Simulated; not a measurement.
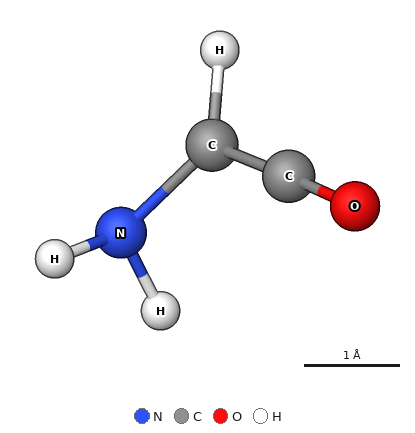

The structure as given in the input (ball-and-stick view, seen at a tilt).

## Molecular dynamics of C2H3NO (part 1 of 3)

System: C2H3NO, SMILES NC=C=O.
Method: RKS revPBE/def2-SVP.

The geometry comes from this level: PBE0-D4/def2-TZVP.

Input file:
```yaml
crystal:
  periodic: [false, false, false]
  atoms:
    - {symbol: N, position_ang: [-0.616368, 0.920039, -0.265941]}
    - {symbol: C, position_ang: [0.508310, 0.187925, 0.217086]}
    - {symbol: C, position_ang: [0.529971, -1.128403, 0.203315]}
    - {symbol: O, position_ang: [0.520935, -2.287217, 0.178479]}
    - {symbol: H, position_ang: [-0.796314, 0.778154, -1.249465]}
    - {symbol: H, position_ang: [-1.461009, 0.754496, 0.262297]}
    - {symbol: H, position_ang: [1.375576, 0.707006, 0.608528]}
basis:
  gaussian: {orbitals: def2-SVP}
hamiltonian: {xc: {name: revPBE}}
md: {timestep: 1 fs, n_steps: 50, ensemble: nve, temperature: 1500, initial_velocities: maxwell_boltzmann, seed: 97}
```

Machine: 2 threads of Arm Neoverse V2, 23 GiB of memory available, shared host.

Launched with:
```bash
dft run in.yaml --threads 2 --pin off --events-out ev --progress --plain --max-ram 4352MiB
```

What the program printed:
```
Functional definition: revPBE
  name "revPBE"
  cite "Zhang & Yang, Phys. Rev. Lett. 80, 890 (1998) doi:10.1103/PhysRevLett.80.890"
  cite "Perdew, Burke & Ernzerhof, Phys. Rev. Lett. 77, 3865 (1996) doi:10.1103/PhysRevLett.77.3865"
  parameter kappa = 1.245
  parameter beta = 0.06672455060314922
  exchange = pbe_x(kappa = kappa, mu = beta*pi^2/3)
  correlation = pbe_c(beta = beta)
805 factors; their error is unknown
mean field evaluation 1: about -5645.1719 eV, gradient 5.9e1 eV
mean field evaluation 2: about -5602.7463 eV, gradient 1.3e2 eV
mean field evaluation 4: about -5651.7152 eV, gradient 2.3e1 eV
mean field evaluation 8: about -5652.7104 eV, gradient 2.7e-1 eV
mean field evaluation 16: about -5652.6698 eV, gradient 2.8e-4 eV
mean field -5652.66975011 eV, -207.7317817993 hartree, gradient 6.6e-5 eV, S^2 0.000000; 0 other end points of the search recorded, 0 dependent functions left out
the calculation of the forces begins
reference -5652.66978141 eV, -207.7317829495 hartree; 15, 15 occupied and 56, 56 virtual orbitals, 805 factors
md step     0: t =     0.00 fs  T =  1500.0 K  F+E_penalty+E_count = -5652.66975011 eV  E_kin = 0.969450 eV  conserved = -5651.70030012 eV  (28 SCF iters)
these checks for a lower state are left out or cut short: starts, cluster_reference, orbital_swaps, neighbouring_geometries, increment
805 factors; their error is unknown
mean field -5652.51542844 eV, -207.7261105825 hartree, gradient 1.1e-5 eV, S^2 0.000000; 0 other end points of the search recorded, 0 dependent functions left out
the calculation of the forces begins
reference -5652.51545973 eV, -207.7261117324 hartree; 15, 15 occupied and 56, 56 virtual orbitals, 805 factors
md step     1: t =     1.00 fs  T =  1295.4 K  F+E_penalty+E_count = -5652.51542844 eV  E_kin = 0.837232 eV  conserved = -5651.67819644 eV  (32 SCF iters)
[... from here on the SCF iterations and repeated set-up lines of each step are left out, up to the last step ...]
md step     2: t =     2.00 fs  T =   880.5 K  F+E_penalty+E_count = -5652.22652068 eV  E_kin = 0.569075 eV  conserved = -5651.65744569 eV  (32 SCF iters)
md step     3: t =     3.00 fs  T =   665.4 K  F+E_penalty+E_count = -5652.09363697 eV  E_kin = 0.430044 eV  conserved = -5651.66359299 eV  (31 SCF iters)
md step     4: t =     4.00 fs  T =   611.5 K  F+E_penalty+E_count = -5652.06032522 eV  E_kin = 0.395220 eV  conserved = -5651.66510507 eV  (32 SCF iters)
md step     5: t =     5.00 fs  T =   648.9 K  F+E_penalty+E_count = -5652.08389787 eV  E_kin = 0.419383 eV  conserved = -5651.66451440 eV  (31 SCF iters)
md step     6: t =     6.00 fs  T =   737.0 K  F+E_penalty+E_count = -5652.15124301 eV  E_kin = 0.476311 eV  conserved = -5651.67493228 eV  (31 SCF iters)
md step     7: t =     7.00 fs  T =   673.0 K  F+E_penalty+E_count = -5652.11988480 eV  E_kin = 0.434988 eV  conserved = -5651.68489685 eV  (31 SCF iters)
md step     8: t =     8.00 fs  T =   432.0 K  F+E_penalty+E_count = -5651.93243179 eV  E_kin = 0.279194 eV  conserved = -5651.65323745 eV  (33 SCF iters)
md step     9: t =     9.00 fs  T =   577.5 K  F+E_penalty+E_count = -5652.02977428 eV  E_kin = 0.373250 eV  conserved = -5651.65652453 eV  (33 SCF iters)
md step    10: t =    10.00 fs  T =  1006.6 K  F+E_penalty+E_count = -5652.35058781 eV  E_kin = 0.650546 eV  conserved = -5651.70004171 eV  (32 SCF iters)
md step    11: t =    11.00 fs  T =  1011.3 K  F+E_penalty+E_count = -5652.33392953 eV  E_kin = 0.653594 eV  conserved = -5651.68033593 eV  (32 SCF iters)
md step    12: t =    12.00 fs  T =   793.6 K  F+E_penalty+E_count = -5652.17512631 eV  E_kin = 0.512936 eV  conserved = -5651.66219076 eV  (32 SCF iters)
md step    13: t =    13.00 fs  T =   702.6 K  F+E_penalty+E_count = -5652.12260569 eV  E_kin = 0.454067 eV  conserved = -5651.66853896 eV  (32 SCF iters)
md step    14: t =    14.00 fs  T =   690.7 K  F+E_penalty+E_count = -5652.11140143 eV  E_kin = 0.446397 eV  conserved = -5651.66500413 eV  (33 SCF iters)
md step    15: t =    15.00 fs  T =   779.1 K  F+E_penalty+E_count = -5652.16561607 eV  E_kin = 0.503534 eV  conserved = -5651.66208245 eV  (31 SCF iters)
md step    16: t =    16.00 fs  T =   986.5 K  F+E_penalty+E_count = -5652.31079826 eV  E_kin = 0.637571 eV  conserved = -5651.67322768 eV  (31 SCF iters)
md step    17: t =    17.00 fs  T =  1080.5 K  F+E_penalty+E_count = -5652.38789123 eV  E_kin = 0.698351 eV  conserved = -5651.68954072 eV  (28 SCF iters)
md step    18: t =    18.00 fs  T =   875.0 K  F+E_penalty+E_count = -5652.23301266 eV  E_kin = 0.565506 eV  conserved = -5651.66750656 eV  (33 SCF iters)
md step    19: t =    19.00 fs  T =   785.0 K  F+E_penalty+E_count = -5652.16924682 eV  E_kin = 0.507318 eV  conserved = -5651.66192882 eV  (33 SCF iters)
md step    20: t =    20.00 fs  T =   897.0 K  F+E_penalty+E_count = -5652.26684727 eV  E_kin = 0.579731 eV  conserved = -5651.68711669 eV  (31 SCF iters)
md step    21: t =    21.00 fs  T =   868.1 K  F+E_penalty+E_count = -5652.22711941 eV  E_kin = 0.561050 eV  conserved = -5651.66606963 eV  (30 SCF iters)
md step    22: t =    22.00 fs  T =   855.5 K  F+E_penalty+E_count = -5652.22637118 eV  E_kin = 0.552914 eV  conserved = -5651.67345672 eV  (31 SCF iters)
md step    23: t =    23.00 fs  T =   800.0 K  F+E_penalty+E_count = -5652.19155875 eV  E_kin = 0.517062 eV  conserved = -5651.67449693 eV  (32 SCF iters)
md step    24: t =    24.00 fs  T =   655.3 K  F+E_penalty+E_count = -5652.08674036 eV  E_kin = 0.423535 eV  conserved = -5651.66320576 eV  (32 SCF iters)
md step    25: t =    25.00 fs  T =   609.0 K  F+E_penalty+E_count = -5652.05347266 eV  E_kin = 0.393625 eV  conserved = -5651.65984720 eV  (31 SCF iters)
md step    26: t =    26.00 fs  T =   728.7 K  F+E_penalty+E_count = -5652.13927682 eV  E_kin = 0.470984 eV  conserved = -5651.66829283 eV  (31 SCF iters)
md step    27: t =    27.00 fs  T =   851.8 K  F+E_penalty+E_count = -5652.22822481 eV  E_kin = 0.550526 eV  conserved = -5651.67769876 eV  (30 SCF iters)
md step    28: t =    28.00 fs  T =   855.8 K  F+E_penalty+E_count = -5652.22032281 eV  E_kin = 0.553071 eV  conserved = -5651.66725143 eV  (32 SCF iters)
md step    29: t =    29.00 fs  T =   903.5 K  F+E_penalty+E_count = -5652.25479001 eV  E_kin = 0.583954 eV  conserved = -5651.67083630 eV  (32 SCF iters)
md step    30: t =    30.00 fs  T =   953.6 K  F+E_penalty+E_count = -5652.29715786 eV  E_kin = 0.616287 eV  conserved = -5651.68087055 eV  (32 SCF iters)
md step    31: t =    31.00 fs  T =   900.5 K  F+E_penalty+E_count = -5652.24638413 eV  E_kin = 0.581992 eV  conserved = -5651.66439255 eV  (32 SCF iters)
md step    32: t =    32.00 fs  T =   910.0 K  F+E_penalty+E_count = -5652.26273411 eV  E_kin = 0.588155 eV  conserved = -5651.67457867 eV  (32 SCF iters)
md step    33: t =    33.00 fs  T =   849.9 K  F+E_penalty+E_count = -5652.22640366 eV  E_kin = 0.549268 eV  conserved = -5651.67713593 eV  (31 SCF iters)
md step    34: t =    34.00 fs  T =   641.5 K  F+E_penalty+E_count = -5652.07962650 eV  E_kin = 0.414591 eV  conserved = -5651.66503535 eV  (32 SCF iters)
md step    35: t =    35.00 fs  T =   493.4 K  F+E_penalty+E_count = -5651.97682552 eV  E_kin = 0.318880 eV  conserved = -5651.65794507 eV  (51 SCF iters)
md step    36: t =    36.00 fs  T =   555.4 K  F+E_penalty+E_count = -5652.02157771 eV  E_kin = 0.358935 eV  conserved = -5651.66264305 eV  (33 SCF iters)
md step    37: t =    37.00 fs  T =   732.3 K  F+E_penalty+E_count = -5652.14833412 eV  E_kin = 0.473316 eV  conserved = -5651.67501791 eV  (32 SCF iters)
md step    38: t =    38.00 fs  T =   822.3 K  F+E_penalty+E_count = -5652.20561206 eV  E_kin = 0.531456 eV  conserved = -5651.67415621 eV  (31 SCF iters)
md step    39: t =    39.00 fs  T =   849.6 K  F+E_penalty+E_count = -5652.22162663 eV  E_kin = 0.549068 eV  conserved = -5651.67255868 eV  (32 SCF iters)
md step    40: t =    40.00 fs  T =   857.7 K  F+E_penalty+E_count = -5652.22994865 eV  E_kin = 0.554361 eV  conserved = -5651.67558776 eV  (31 SCF iters)
md step    41: t =    41.00 fs  T =   910.5 K  F+E_penalty+E_count = -5652.25075364 eV  E_kin = 0.588435 eV  conserved = -5651.66231837 eV  (32 SCF iters)
md step    42: t =    42.00 fs  T =  1078.2 K  F+E_penalty+E_count = -5652.38189345 eV  E_kin = 0.696821 eV  conserved = -5651.68507232 eV  (31 SCF iters)
md step    43: t =    43.00 fs  T =  1023.6 K  F+E_penalty+E_count = -5652.34119795 eV  E_kin = 0.661554 eV  conserved = -5651.67964353 eV  (33 SCF iters)
md step    44: t =    44.00 fs  T =   752.6 K  F+E_penalty+E_count = -5652.15082803 eV  E_kin = 0.486434 eV  conserved = -5651.66439400 eV  (33 SCF iters)
md step    45: t =    45.00 fs  T =   557.5 K  F+E_penalty+E_count = -5652.01855423 eV  E_kin = 0.360335 eV  conserved = -5651.65821934 eV  (31 SCF iters)
md step    46: t =    46.00 fs  T =   578.8 K  F+E_penalty+E_count = -5652.03768055 eV  E_kin = 0.374066 eV  conserved = -5651.66361454 eV  (31 SCF iters)
md step    47: t =    47.00 fs  T =   712.5 K  F+E_penalty+E_count = -5652.13422917 eV  E_kin = 0.460457 eV  conserved = -5651.67377203 eV  (33 SCF iters)
md step    48: t =    48.00 fs  T =   785.1 K  F+E_penalty+E_count = -5652.18269021 eV  E_kin = 0.507403 eV  conserved = -5651.67528757 eV  (32 SCF iters)
md step    49: t =    49.00 fs  T =   744.6 K  F+E_penalty+E_count = -5652.16346554 eV  E_kin = 0.481227 eV  conserved = -5651.68223834 eV  (32 SCF iters)
these checks for a lower state are left out or cut short: starts, cluster_reference, orbital_swaps, neighbouring_geometries, increment
805 factors; their error is unknown
mean field -5652.05790341 eV, -207.7092968478 hartree, gradient 1.2e-5 eV, S^2 0.000000; 0 other end points of the search recorded, 0 dependent functions left out
the calculation of the forces begins
reference -5652.05793432 eV, -207.7092979837 hartree; 15, 15 occupied and 56, 56 virtual orbitals, 805 factors
805 factors; their error is unknown
mean field evaluation 416: about -5652.0579 eV, gradient 2.6e-5 eV
mean field -5652.05790341 eV, -207.7092968478 hartree, gradient 2.6e-5 eV, S^2 0.000000; 1 other end points of the search recorded, 0 dependent functions left out
the calculation of the forces begins
reference -5652.05793432 eV, -207.7092979837 hartree; 15, 15 occupied and 56, 56 virtual orbitals, 805 factors
md step    50: t =    50.00 fs  T =   610.7 K  F+E_penalty+E_count = -5652.05790341 eV  E_kin = 0.394713 eV  conserved = -5651.66318992 eV  (29 SCF iters)
```

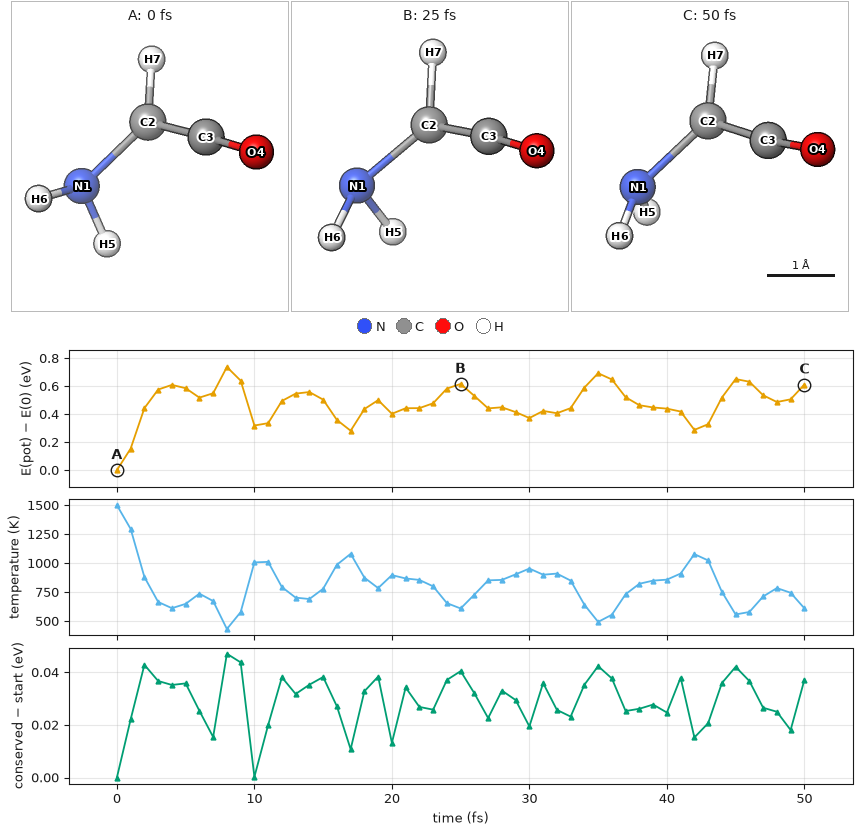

Frames of the molecular dynamics (ball-and-stick, seen at a tilt) above the curves, on which the letters mark them. The trajectory kept here has 51 frames over 50 fs. The temperature starts at 1500 K, ranges from 432 to 1500 K and averages 780 K over the second half. The potential energy ends 0.612 eV above its first value. The conserved quantity stays within 0.047 eV. After an unweighted best fit of the last frame on the first, the root-mean-square displacement is 0.32 Å, and H5 has moved furthest (0.56 Å).

```
Total energy: -5652.05793432 eV, -207.7092979837 hartree
Atom 0 at    -0.685895     0.947377    -0.217151 Å, force     7.176370     2.083267     1.876233 eV/Å
Atom 1 at     0.537445     0.193683     0.179972 Å, force    -2.524127    -0.354466    -0.786463 eV/Å
Atom 2 at     0.528357    -1.147958     0.131602 Å, force     0.553875    -0.475748     0.470341 eV/Å
Atom 3 at     0.544528    -2.332348     0.247377 Å, force    -0.219897     0.520346    -0.277310 eV/Å
Atom 4 at    -0.543415     1.437044    -1.061120 Å, force     0.753263     1.124681    -1.644261 eV/Å
Atom 5 at    -1.548583     0.641619    -0.308015 Å, force    -5.521020    -3.325884     0.337384 eV/Å
Atom 6 at     1.473999     0.661846     0.515700 Å, force    -0.218464     0.427804     0.024075 eV/Å
Dipole moment:    -0.092759     0.253380    -0.236114 e Å
```

Trajectory as extended XYZ (Å, eV, eV/Å), 51 frames, from step=0 to step=50:
```
7
Properties=species:S:1:pos:R:3:forces:R:3 step=0 time_fs=0.0 energy=-5652.66975 temperature=1500.0
N    -0.6164    0.9200   -0.2659    0.3321   0.5064   0.1538
C     0.5083    0.1879    0.2171   -0.1777   0.8252  -0.0638
C     0.5300   -1.1284    0.2033    0.1165   0.8876   0.0680
O     0.5209   -2.2872    0.1785   -0.0706  -2.3673  -0.0738
H    -0.7963    0.7782   -1.2495   -0.1936  -0.1045  -0.6780
H    -1.4610    0.7545    0.2623   -0.6294  -0.1204   0.3127
H     1.3756    0.7070    0.6085    0.6227   0.3731   0.2810
7
Properties=species:S:1:pos:R:3:forces:R:3 step=1 time_fs=1.0 energy=-5652.51543 temperature=1295.4
N    -0.6094    0.9187   -0.2602    1.0382   0.8853  -3.5441
C     0.5057    0.1866    0.2195    0.7902   1.6919   0.1199
C     0.5227   -1.1252    0.1990    0.3233  -0.0768   0.1416
O     0.5236   -2.2914    0.1809   -0.1156  -1.5984  -0.0748
H    -0.8685    0.8150   -1.3105    0.8129   0.0590   1.8236
H    -1.4227    0.7301    0.2252   -2.6085  -0.5424   1.6556
H     1.3879    0.7560    0.6112   -0.2404  -0.4185  -0.1218
7
Properties=species:S:1:pos:R:3:forces:R:3 step=2 time_fs=2.0 energy=-5652.22652 temperature=880.5
N    -0.6018    0.9180   -0.2570    0.6210   1.3134  -4.8556
C     0.5037    0.1866    0.2221    1.4961   2.3285   0.1917
C     0.5158   -1.1220    0.1948    0.5286  -1.0499   0.2083
O     0.5263   -2.2965    0.1833   -0.1742  -0.7568  -0.0802
H    -0.9330    0.8524   -1.3542    1.5442  -0.0449   2.8775
H    -1.4094    0.7006    0.2039   -3.2006  -0.7465   2.0364
H     1.3979    0.8010    0.6127   -0.8152  -1.0438  -0.3781
```

The run behind this (7 atoms in its input) took 34 s of wall time on 2 threads of Arm Neoverse V2. The machine was shared with other jobs. The program was a development build.
